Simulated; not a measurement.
# Cl_i (4-fold void) in ThCl4 (I4_1/amd), charge 0

One charge state (0) of a self-interstitial in ThCl4 (I4_1/amd), run in a cell of 40 host atoms with 1 Cl put in.

Program: an electronic-structure code. Level of theory: plane-wave PAW DFT, PBEsol; relaxation and single points of a defect supercell. Results are calculated unless marked as measured.

**1. The structure**

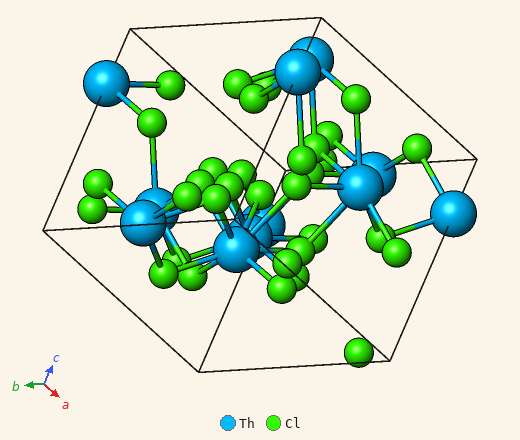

The cell as given, from a free direction (thorium blue, chlorine green). Bonds to atoms that aren't drawn are left out. Some periodic images of atoms are drawn too.

The cell holds 41 atoms: 8 Th and 33 Cl. Its edges and angles: a = 11.295 Å, b = 11.295 Å, c = 11.947 Å, α = 58.1°, β = 58.1°, γ = 63.9°. It derives from ThCl4 (space group I4_1/amd). Nearest the centre at fractional (0.375, 0.875, 0.396): Cl41 at 0.00 Å, Cl18 at 2.38 Å, Cl10 at 2.38 Å, Cl27 at 2.38 Å, Cl37 at 2.38 Å, Th2 at 3.23 Å, Cl34 at 3.41 Å, Cl30 at 3.41 Å.

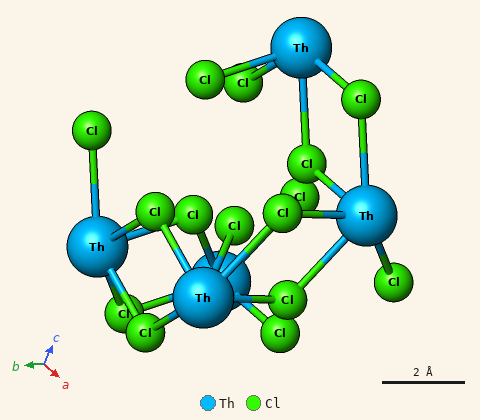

The atoms within 5 Å of the centre.

Screening for the image-charge correction: ε∞ = (4.06, 4.06, 3.65), ε0 = (11.69, 11.69, 6.61), from a response run on this crystal (DFPT, PBEsol) at that run's own cell.

The cell's shortest repeat is 11.3 Å.

The run is spin-polarised, with the moment locked to 1 μB.

**2. Relaxing the atoms, PBEsol**

Random displacements of about 0.05 Å break the site symmetry at the start, so that the relaxation can reach a distorted minimum if there is one. Forces are taken at the zone centre alone. The electron count is odd, so at least one spin is unpaired; this run locks the moment at 1 μB.

Contents of q0_M1.relax/input.yaml:

```yaml
crystal:
  lattice:
    - [0.0, 8.44763865, 7.49706721]
    - [8.44763865, 0.0, 7.49706721]
    - [8.44763865, 8.44763865, 0.0]
  atoms:
    - { symbol: Th, position: [0.125, 0.625, 0.875] }
    - { symbol: Th, position: [0.375, 0.875, 0.125] }
    - { symbol: Th, position: [0.625, 0.125, 0.375] }
    - { symbol: Th, position: [0.875, 0.375, 0.625] }
    - { symbol: Th, position: [0.0, 0.0, 0.0] }
    - { symbol: Th, position: [0.25, 0.25, 0.25] }
    - { symbol: Th, position: [0.5, 0.5, 0.5] }
    - { symbol: Th, position: [0.75, 0.75, 0.75] }
    - { symbol: Cl, position: [0.12067919, 0.80618994, 0.19381006] }
    - { symbol: Cl, position: [0.37067919, 0.05618994, 0.44381006] }
    - { symbol: Cl, position: [0.62067919, 0.30618994, 0.69381006] }
    - { symbol: Cl, position: [0.87067919, 0.55618994, 0.94381006] }
    - { symbol: Cl, position: [0.24567919, 0.43118994, 0.75432081] }
    - { symbol: Cl, position: [0.49567919, 0.68118994, 0.00432081] }
    - { symbol: Cl, position: [0.74567919, 0.93118994, 0.25432081] }
    - { symbol: Cl, position: [0.99567919, 0.18118994, 0.50432081] }
    - { symbol: Cl, position: [0.12932081, 0.44381006, 0.37067919] }
    - { symbol: Cl, position: [0.37932081, 0.69381006, 0.62067919] }
    - { symbol: Cl, position: [0.62932081, 0.94381006, 0.87067919] }
    - { symbol: Cl, position: [0.87932081, 0.19381006, 0.12067919] }
    - { symbol: Cl, position: [0.00432081, 0.81881006, 0.68118994] }
    - { symbol: Cl, position: [0.25432081, 0.06881006, 0.93118994] }
    - { symbol: Cl, position: [0.50432081, 0.31881006, 0.18118994] }
    - { symbol: Cl, position: [0.75432081, 0.56881006, 0.43118994] }
    - { symbol: Cl, position: [0.06881006, 0.25432081, 0.74567919] }
    - { symbol: Cl, position: [0.31881006, 0.50432081, 0.99567919] }
    - { symbol: Cl, position: [0.56881006, 0.75432081, 0.24567919] }
    - { symbol: Cl, position: [0.81881006, 0.00432081, 0.49567919] }
    - { symbol: Cl, position: [0.19381006, 0.87932081, 0.80618994] }
    - { symbol: Cl, position: [0.44381006, 0.12932081, 0.05618994] }
    - { symbol: Cl, position: [0.69381006, 0.37932081, 0.30618994] }
    - { symbol: Cl, position: [0.94381006, 0.62932081, 0.55618994] }
    - { symbol: Cl, position: [0.05618994, 0.37067919, 0.12932081] }
    - { symbol: Cl, position: [0.30618994, 0.62067919, 0.37932081] }
    - { symbol: Cl, position: [0.55618994, 0.87067919, 0.62932081] }
    - { symbol: Cl, position: [0.80618994, 0.12067919, 0.87932081] }
    - { symbol: Cl, position: [0.18118994, 0.99567919, 0.31881006] }
    - { symbol: Cl, position: [0.43118994, 0.24567919, 0.56881006] }
    - { symbol: Cl, position: [0.68118994, 0.49567919, 0.81881006] }
    - { symbol: Cl, position: [0.93118994, 0.74567919, 0.06881006] }
  supercell: [1, 1, 1]
  defects:
    - { interstitial: { symbol: Cl, position: [0.375, 0.875, 0.395513] } }
basis:
  ecutwfc: 420
  xc_grid: 2
hamiltonian:
  xc: pbesol
kpoints:
  mp_grid: { grid: [1, 1, 1] }
magnetization:
  spin_polarized: true
  initial_magnetization: 1
  spin_locking: { lock_magnetization: hard }
scf:
  occupations: { method: fixed }
  max_iter: 60
output:
  forces: true
  charged_corrections: { epsilon: [4.06, 4.06, 3.65], static_epsilon: [11.69, 11.69, 6.61] }
relax:
  f_tol: 0.03
  max_steps: 80
  random_displacement: { amplitude: 0.05, seed: 2071 }
checkpoint:
  write: "../q0_M1.relax.run"
  compress: false
  write_wavefunctions: true
  write_every: 100000
```

Command:

```sh
dft run input.yaml --threads 4 --pin off --max-ram 7536MiB --backend cpu --events-out ev --progress --plain --runs-dir out
```

Numbers of over 12 decimals in the logs are rounded to 6 here.

Log:

```text
[... repeated set-up lines and file paths are left out, and long positions are rounded to six places ...]
Engine: dft, aarch64-unknown-linux-gnu
Pseudopotentials: kind: paw
Pseudopotential: Th, paw, valence charge 12, recommended cutoff 420 eV (normal), Th.paw
Pseudopotential: Cl, paw, valence charge 7, recommended cutoff 420 eV (normal), Cl.paw
Functional definition: PBEsol
  exchange = pbesol_x
  correlation = pbesol_c
Crystal: 41 atoms, lattice volume = 1070.020 Å³
Basis set: ecut = 420 eV, 20853 PW (Γ), exchange–correlation on 160×160×160 points (8 copies of the dense FFT grid, shifted against one another)
Bands: 205, of which v1, the nominal top of the filled ones, is band 164 counted from 1 (163 counted from 0)
Symmetry: 1 space group operations
k-points: 1
Non-local potential: Th, projectors of the file, l = 0: 3, l = 1: 2, l = 2: 2, l = 3: 3
Non-local potential: Cl, projectors of the file, l = 0: 2, l = 1: 2, l = 2: 2
PAW form: soft (Blöchl's): semilocal exchange-correlation on the pseudo side does not see the compensation charge
PAW frozen core: Th, regenerated for the run's functional, and the local potential with it (the file was generated under x = pbe(κ = 0.804, μ = 0.219515), c = pbe(β = 0.066725))
PAW frozen core: Cl, regenerated for the run's functional, and the local potential with it (the file was generated under x = pbe(κ = 0.804, μ = 0.219515), c = pbe(β = 0.066725))
PAW one-centre angular grid: Th, 590 points (default); XC on 64 Gauss nodes
PAW one-centre angular grid: Cl, 110 points (default); XC on 64 Gauss nodes
Initial density: superposition of atomic densities (chi_scale 0.1, normalization cell, long waves kept (reshape's long-wave potential 0.06 eV rms))
Starting moments: Σ|m| = 1 μB on 41 of 41 sites
Initial wavefunctions: pseudopotential atomic-orbital guess
Functional: x = pbesol(κ = 0.804, μ = 0.123457), c = pbesol(β = 0.046)
SCF iter   1: F=—  HF=-139550.229204 eV  |F-HF|=—  |Δ(HF+E_count)|=         —  Δρ=2.97e-2 (↑2.97e-2 ↓2.72e-2)  dr2=1.23e2  dr2_m=7.37e-2  M=1.000 μB ∫|m|=1.033 μB  β_m=0.30  ethr=3.10e-3  ⟨swp⟩=4.0  Hψ=1362  notcnv=0  defer=48
preconditioner: auto → Resta (q_TF=auto, 2.239 Å⁻¹)  ε∞=7.8  [insulator: Δε(μ)=0.024 eV  Ē_g=7.084 eV  n_scr=192 (ndim 8)  ℏωp=18.4 eV  f_vac=0.015  ε∞_Penn≈7.8]
spin=Collinear: Resta preconditioning applied to the charge; magnetization (m = ρ↑ − ρ↓) channel mixes plain (no charge-response kernel on spin).
SCF iter   2: F=—  HF=-139539.085686 eV  |F-HF|=—  |Δ(HF+E_count)|=    1.11e1  Δρ=1.19e-2 (↑1.19e-2 ↓1.13e-2)  dr2=1.07e1  dr2_m=1.50e-1  M=1.000 μB ∫|m|=1.029 μB  β_m=0.32  ethr=3.10e-3  ⟨swp⟩=6.0  Hψ=1474  notcnv=0  defer=53
SCF iter   3: F=—  HF=-139537.550404 eV  |F-HF|=—  |Δ(HF+E_count)|=    1.54e0  Δρ=7.72e-3 (↑7.72e-3 ↓7.48e-3)  dr2=4.34e0  dr2_m=7.76e-2  M=1.000 μB ∫|m|=1.034 μB  β_m=0.55  ethr=3.10e-3  ⟨swp⟩=2.0  Hψ=469  notcnv=0  defer=57
SCF iter   4: F=—  HF=-139536.715531 eV  |F-HF|=—  |Δ(HF+E_count)|=   8.35e-1  Δρ=3.55e-3 (↑1.90e-3 ↓3.55e-3)  dr2=3.43e-1  dr2_m=2.03e-2  M=1.000 μB ∫|m|=1.064 μB  β_m=0.57  ethr=1.33e-3  ⟨swp⟩=3.5  Hψ=690  notcnv=0  defer=74
SCF iter   5: F=—  HF=-139536.702034 eV  |F-HF|=—  |Δ(HF+E_count)|=   1.35e-2  Δρ=1.24e-3 (↑1.01e-3 ↓1.24e-3)  dr2=7.24e-2  dr2_m=1.45e-3  M=1.000 μB ∫|m|=1.074 μB  β_m=0.65  ethr=1.05e-4  ⟨swp⟩=3.5  Hψ=687  notcnv=0  defer=78
SCF iter   6: F=—  HF=-139536.719571 eV  |F-HF|=—  |Δ(HF+E_count)|=   1.75e-2  Δρ=3.71e-4 (↑3.44e-4 ↓3.71e-4)  dr2=1.14e-2  dr2_m=4.98e-5  M=1.000 μB ∫|m|=1.079 μB  β_m=0.83  ethr=2.21e-5  ⟨swp⟩=4.5  Hψ=627  notcnv=0  defer=79
SCF iter   7: F=—  HF=-139536.730698 eV  |F-HF|=—  |Δ(HF+E_count)|=   1.11e-2  Δρ=1.40e-4 (↑1.40e-4 ↓1.32e-4)  dr2=1.14e-3  dr2_m=2.01e-5  M=1.000 μB ∫|m|=1.080 μB  β_m=0.91  ethr=3.49e-6  ⟨swp⟩=2.0  Hψ=611  notcnv=0  defer=79
SCF iter   8: F=—  HF=-139536.732263 eV  |F-HF|=—  |Δ(HF+E_count)|=   1.56e-3  Δρ=4.35e-5 (↑3.87e-5 ↓4.35e-5)  dr2=1.19e-4  dr2_m=2.71e-6  M=1.000 μB ∫|m|=1.079 μB  β_m=0.96  ethr=3.50e-7  ⟨swp⟩=2.5  Hψ=590  notcnv=0  defer=79
SCF iter   9: F=-139536.732355 eV  HF=-139536.732356 eV  |F-HF|=1.11e-7  |Δ(HF+E_count)|=   9.31e-5  Δρ=1.31e-5 (↑1.31e-5 ↓1.25e-5)  dr2=1.49e-5  dr2_m=1.08e-7  M=1.000 μB ∫|m|=1.079 μB  ethr=6.88e-9  ⟨swp⟩=3.5  Hψ=1336  notcnv=0
SCF 1 converged in 9 iterations: F = -139536.732355 eV  dr2 = 1.49e-5
  greatest PAW one-centre occupation: 0.980 electrons in one spin orbital (limit 2), on the Th atom at site 4 (counted from 0), in its partial waves of l = 0
relax step   1: F+E_penalty+E_count = -139536.73235549 eV  Δ(F+E_penalty+E_count) = +0.000e0 eV  max|allowed force component| = 3.420e0 eV/Å  Δτ_max = 0.0000 Å  (9 SCF iters, dr2 threshold 2.25e-5 eV, accepted)
[... the SCF cycles and remarks between the steps are left out from here to the last step ...]
relax step   2: F+E_penalty+E_count = -139538.96141246 eV  Δ(F+E_penalty+E_count) = -2.229e0 eV  max|allowed force component| = 2.173e0 eV/Å  Δτ_max = 0.1949 Å  (6 SCF iters, dr2 threshold 1.00e-4 eV, accepted)
relax step   3: F+E_penalty+E_count = -139540.26345402 eV  Δ(F+E_penalty+E_count) = -1.302e0 eV  max|allowed force component| = 1.113e0 eV/Å  Δτ_max = 0.1947 Å  (5 SCF iters, dr2 threshold 1.00e-4 eV, accepted)
relax step   4: F+E_penalty+E_count = -139540.72912618 eV  Δ(F+E_penalty+E_count) = -4.657e-1 eV  max|allowed force component| = 6.669e-1 eV/Å  Δτ_max = 0.2000 Å  (6 SCF iters, dr2 threshold 1.00e-4 eV, accepted)
relax step   5: F+E_penalty+E_count = -139540.95044871 eV  Δ(F+E_penalty+E_count) = -2.213e-1 eV  max|allowed force component| = 2.201e-1 eV/Å  Δτ_max = 0.1948 Å  (6 SCF iters, dr2 threshold 1.00e-4 eV, accepted)
relax step   6: F+E_penalty+E_count = -139541.03811456 eV  Δ(F+E_penalty+E_count) = -8.767e-2 eV  max|allowed force component| = 3.791e-1 eV/Å  Δτ_max = 0.2000 Å  (7 SCF iters, dr2 threshold 5.28e-6 eV, accepted)
relax step   7: F+E_penalty+E_count = -139541.12345000 eV  Δ(F+E_penalty+E_count) = -8.534e-2 eV  max|allowed force component| = 3.147e-1 eV/Å  Δτ_max = 0.1971 Å  (6 SCF iters, dr2 threshold 1.57e-5 eV, accepted)
relax step   8: F+E_penalty+E_count = -139541.18846503 eV  Δ(F+E_penalty+E_count) = -6.502e-2 eV  max|allowed force component| = 1.934e-1 eV/Å  Δτ_max = 0.2000 Å  (6 SCF iters, dr2 threshold 6.82e-5 eV, accepted)
relax step   9: F+E_penalty+E_count = -139541.21863094 eV  Δ(F+E_penalty+E_count) = -3.017e-2 eV  max|allowed force component| = 8.720e-2 eV/Å  Δτ_max = 0.1853 Å  (6 SCF iters, dr2 threshold 1.41e-5 eV, accepted)
relax step  10: F+E_penalty+E_count = -139541.22874856 eV  Δ(F+E_penalty+E_count) = -1.012e-2 eV  max|allowed force component| = 4.337e-2 eV/Å  Δτ_max = 0.0894 Å  (7 SCF iters, dr2 threshold 1.55e-6 eV, accepted)
relax step  11: F+E_penalty+E_count = -139541.23146268 eV  Δ(F+E_penalty+E_count) = -2.714e-3 eV  max|allowed force component| = 1.572e-2 eV/Å  Δτ_max = 0.0532 Å  (7 SCF iters, accepted)
relax step  12: F+E_penalty+E_count = -139541.23261054 eV  Δ(F+E_penalty+E_count) = -1.148e-3 eV  max|allowed force component| = 3.574e-2 eV/Å  Δτ_max = 0.0888 Å  (8 SCF iters, accepted)
SCF iter   1: F=—  HF=-139541.231323 eV  |F-HF|=—  |Δ(HF+E_count)|=         —  Δρ=2.94e-4 (↑1.99e-4 ↓2.94e-4)  dr2=1.12e-3  dr2_m=2.24e-4  M=1.000 μB ∫|m|=1.076 μB  β_m=0.30  ethr=3.40e-6  ⟨swp⟩=6.0  Hψ=894  notcnv=0  defer=79
SCF iter   2: F=—  HF=-139541.231382 eV  |F-HF|=—  |Δ(HF+E_count)|=   5.90e-5  Δρ=2.10e-4 (↑1.42e-4 ↓2.10e-4)  dr2=5.29e-4  dr2_m=1.26e-4  M=1.000 μB ∫|m|=1.076 μB  β_m=0.64  ethr=3.43e-7  ⟨swp⟩=1.5  Hψ=566  notcnv=0  defer=79
SCF iter   3: F=—  HF=-139541.231452 eV  |F-HF|=—  |Δ(HF+E_count)|=   6.99e-5  Δρ=2.95e-5 (↑2.67e-5 ↓2.95e-5)  dr2=1.92e-5  dr2_m=3.18e-6  M=1.000 μB ∫|m|=1.076 μB  β_m=0.73  ethr=1.62e-7  ⟨swp⟩=2.0  Hψ=648  notcnv=0  defer=79
SCF iter   4: F=—  HF=-139541.232999 eV  |F-HF|=—  |Δ(HF+E_count)|=   1.55e-3  Δρ=5.97e-6 (↑5.79e-6 ↓5.97e-6)  dr2=1.58e-6  dr2_m=3.55e-8  M=1.000 μB ∫|m|=1.076 μB  β_m=0.84  ethr=5.87e-9  ⟨swp⟩=2.5  Hψ=667  notcnv=0  defer=78
SCF iter   5: F=—  HF=-139541.233000 eV  |F-HF|=—  |Δ(HF+E_count)|=   6.82e-7  Δρ=2.21e-6 (↑1.61e-6 ↓2.21e-6)  dr2=2.69e-7  dr2_m=5.73e-9  M=1.000 μB ∫|m|=1.076 μB  β_m=0.89  ethr=4.83e-10  ⟨swp⟩=2.0  Hψ=623  notcnv=0  defer=78
iter 6 did not close the SCF: its close was put off for a magnetic moment that had not settled (scf_convergence_deferred on its scf_iter line)
SCF iter   6: F=-139541.233000 eV  HF=-139541.233000 eV  |F-HF|=4.05e-9  |Δ(HF+E_count)|=   1.19e-7  Δρ=9.90e-7 (↑6.45e-7 ↓9.90e-7)  dr2=4.56e-8  dr2_m=1.56e-9  M=1.000 μB ∫|m|=1.076 μB  β_m=0.90  ethr=3.06e-11  ⟨swp⟩=4.0  Hψ=1268  notcnv=0
SCF iter   7: F=-139541.233000 eV  HF=-139541.233000 eV  |F-HF|=3.29e-9  |Δ(HF+E_count)|=   2.06e-8  Δρ=2.30e-7 (↑2.15e-7 ↓2.30e-7)  dr2=3.45e-9  dr2_m=5.64e-11  M=1.000 μB ∫|m|=1.076 μB  ethr=1.39e-11  ⟨swp⟩=2.0  Hψ=1042  notcnv=0
SCF 13 converged in 7 iterations: F = -139541.233000 eV  dr2 = 3.45e-9
relax step  13: F+E_penalty+E_count = -139541.23299978 eV  Δ(F+E_penalty+E_count) = -3.892e-4 eV  max|allowed force component| = 1.637e-2 eV/Å  Δτ_max = 0.0209 Å  (7 SCF iters, accepted)
NSCF: frozen V_eff on 1 k-points
the band table was solved once a step of the walk had ended and its energy, with any forces and stress, was formed, with the checks that follow a solve (2046 applications of the Hamiltonian). They found nothing against the state; [...]
SCF converged after 7 iterations
Stability checked in part: among states of this total moment the steps that led to this state did not find it unstable. No probe was made; neither looks for a lower state of another moment (fixed_total_moment; see scf.lower_state_search)
Magnetization: 1.0000 μB (164.0000 up, 163.0000 down)
Absolute magnetization: 1.0760 μB (∫|ρ↑−ρ↓|, with the PAW one-centre terms)
Spin contamination: 0.0019 ħ² per cell (⟨S²⟩ above its minimum at these occupations)
Per-site moments (μB) at R_I (Å): [(0.000181403, 1.114431), (-0.00106046, 1.125105), (0.000193926, 1.114968), [... 38 left out ...]
Free energy (F): -139541.233000 eV
Harris-Foulkes:  -139541.233000 eV  (|F-HF|=3.29e-9)
Internal energy: -139541.233000 eV  (E = F + TS)
E sigma→0 (E₀):  -139541.233000 eV
Fermi energy:    4.555629 (↑ 4.555629, ↓ 4.412410) eV
--- Per-component energies (eV) ---
  E_band       = -1178.387389
  E_kinetic    = 7119.258370
  E_local      = -12550.352745  (includes V_loc(G=0)·N_el)
  E_nonlocal   = 2230.390320
  E_hartree    = 3870.608684
  E_xc         = -6588.992120
  E_vxc        = -5431.515560  (∫ρ·V_xc dr)
  E_paw        = -116165.696087  (= ΣΔE_a)
  E_vpaw       = -287.388242  (= ΣTr[D̂ρ^β])
  E_aug_tail   = 0.003099  (compensation charges beyond the density's cutoff)
  E_ewald      = -17460.139409
  E_core_change = 3.686888  (= ΣΔE_core)
  E_smearing   = -0.000000  (= −TS)
  E_closure    = 0.000000  (closes the sum)
  Σ components = -139541.233000   (vs F -139541.233000, Δ=0.00e0)
--- Forces (eV/Å), atoms counted from 1 ---
  atom   1  Th     0.00411618    -0.01150210    -0.00017311
  atom   2  Th    -0.01127654    -0.00037071     0.00169280
  [... 3 atoms left out ...]
  atom   6  Th    -0.00575908     0.01472224     0.01590677
  atom   7  Th     0.00224553    -0.01637374    -0.00193384
  [... 2 atoms left out ...]
  atom  10  Cl     0.00345125    -0.00068474     0.00123175
  [... 7 atoms left out ...]
  atom  18  Cl     0.00081331     0.00479720    -0.00059392
  [... 8 atoms left out ...]
  atom  27  Cl    -0.00147254    -0.00166028     0.00103525
  [... 2 atoms left out ...]
  atom  30  Cl     0.00624176    -0.00201015     0.00078138
  [... 3 atoms left out ...]
  atom  34  Cl     0.00119694    -0.00048921     0.00143332
  [... 2 atoms left out ...]
  atom  37  Cl    -0.00564293     0.01371805    -0.00680107
  [... 3 atoms left out ...]
  atom  41  Cl    -0.00010583    -0.01565204    -0.01000724
  max |Σ_I F_I| component: 4.60e-6 eV/Å
--- Band table (eV) ---
  k-point 0 ↑: bands = ["-33.6663", "-33.6601", "-33.5831", "-33.5665", [... 197 left out ...] "8.5670", "8.5710", "8.5880", "8.6058"]
  k-point 0 ↓: bands = ["-33.6661", "-33.6607", "-33.5832", "-33.5662", [... 197 left out ...] "8.5678", "8.5715", "8.5883", "8.6077"]
--- Relaxed structure (13 steps of the walk, 13 accepted, 0 SCFs on fresh bases) ---
  F+E_penalty+E_count = -139541.23299978 eV   max|allowed force component| = 1.637e-2 eV/Å
  atoms:
    - { symbol: Th, position: [0.127873, 0.621430, 0.880840] }
    - { symbol: Th, position: [0.374041, 0.870533, 0.134113] }
    [... 3 atoms left out ...]
    - { symbol: Th, position: [0.253014, 0.240188, 0.254793] }
    - { symbol: Th, position: [0.508947, 0.493480, 0.501350] }
    [... 2 atoms left out ...]
    - { symbol: Cl, position: [0.354498, 0.086718, 0.471525] }
    [... 7 atoms left out ...]
    - { symbol: Cl, position: [0.389283, 0.689068, 0.620011] }
    [... 8 atoms left out ...]
    - { symbol: Cl, position: [0.586300, 0.734184, 0.236117] }
    [... 2 atoms left out ...]
    - { symbol: Cl, position: [0.449060, 0.122831, 0.057126] }
    [... 3 atoms left out ...]
    - { symbol: Cl, position: [0.309079, 0.612853, 0.387158] }
    [... 2 atoms left out ...]
    - { symbol: Cl, position: [0.122970, 1.076192, 0.234958] }
    [... 3 atoms left out ...]
    - { symbol: Cl, position: [0.275244, 0.926895, 0.384301] }
```

The job ended after 2.1 min (4 threads of Arm Neoverse V1, shared host; peak memory 1.7 GiB; 8.4 min of CPU time).

The steps of the relaxation:

```tsv
step	energy less that of the first step (eV)	largest force component (eV/Å)
1	0.0000	3.4202
2	-2.2291	2.1730
3	-3.5311	1.1133
4	-3.9968	0.6670
5	-4.2181	0.2201
6	-4.3058	0.3791
7	-4.3911	0.3147
8	-4.4561	0.1934
9	-4.4863	0.0872
10	-4.4964	0.0434
11	-4.4991	0.0157
12	-4.5003	0.0357
13	-4.5006	0.0164
```

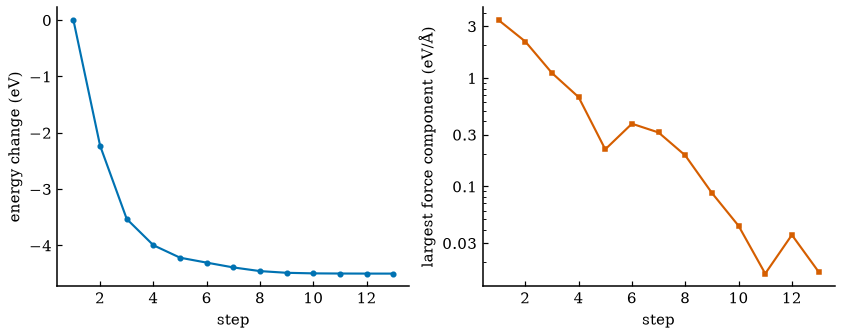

Energy and largest force along the relaxation.

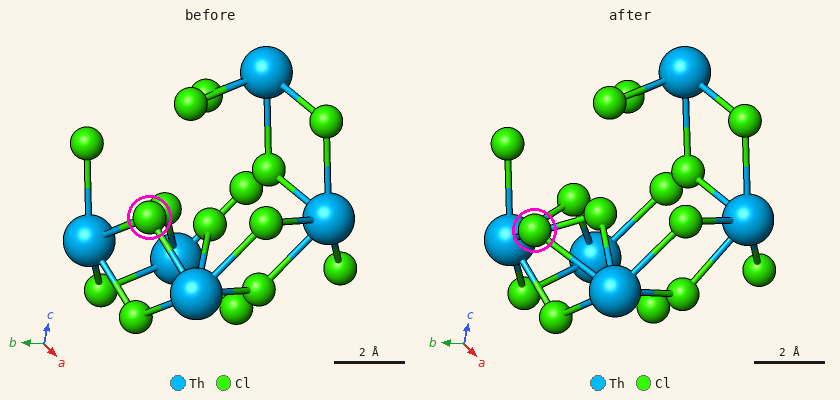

Before and after: the atoms that start within 5 Å of the centre. Cl37, which moves most, is ringed if it is among them.

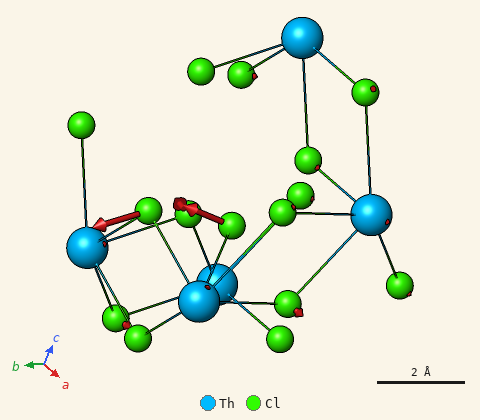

Displacements in the relaxation from the typed sites near the centre, scaled, the mean shift taken out; the longest in the cell stands for 1.22 Å.

The atoms that moved most (Å, from the sites as typed, ahead of the random displacement, the mean shift of all atoms taken out):

```tsv
atom	dx	dy	dz	length
Cl37	-0.027	-1.212	0.171	1.225
Cl41	0.344	-0.949	-0.355	1.071
Cl10	0.493	0.085	0.111	0.512
Cl33	0.483	0.026	0.106	0.496
Cl22	-0.254	0.059	-0.017	0.261
Cl27	-0.250	0.055	-0.016	0.257
Cl38	0.046	0.210	0.052	0.221
Cl23	-0.190	0.048	-0.027	0.197
```

The largest force component ends at 0.0164 eV/Å, within the tolerance of 0.03 eV/Å. The energy fell by 4.50 eV, counted from the randomly displaced start.

Neighbours of Cl41 at the end:

```tsv
atom	distance (Å)
Cl37	2.548
Th2	2.906
Th6	2.969
Cl10	3.090
Cl18	3.097
Cl30	3.255
Cl27	3.313
Cl21	3.315
```

(Part 1 of 2 ends here.)

[Logs are printed without paths, hosts, clocks, repeated set-up lines and the standing remarks that a program may print on its own settings, such as how far it seeks lower states.]

[Hosts, paths, dates, database ids (printed as entryN), source tags and the programs' standing remarks are cut or masked in the printed files.]

[A defect's name tells the site on which it was built; relaxed atoms can leave that site.]

[For some hosts the program warned that the k-mesh of the response run may be too coarse for force constants and the static dielectric constant; such warnings are not shown here.]
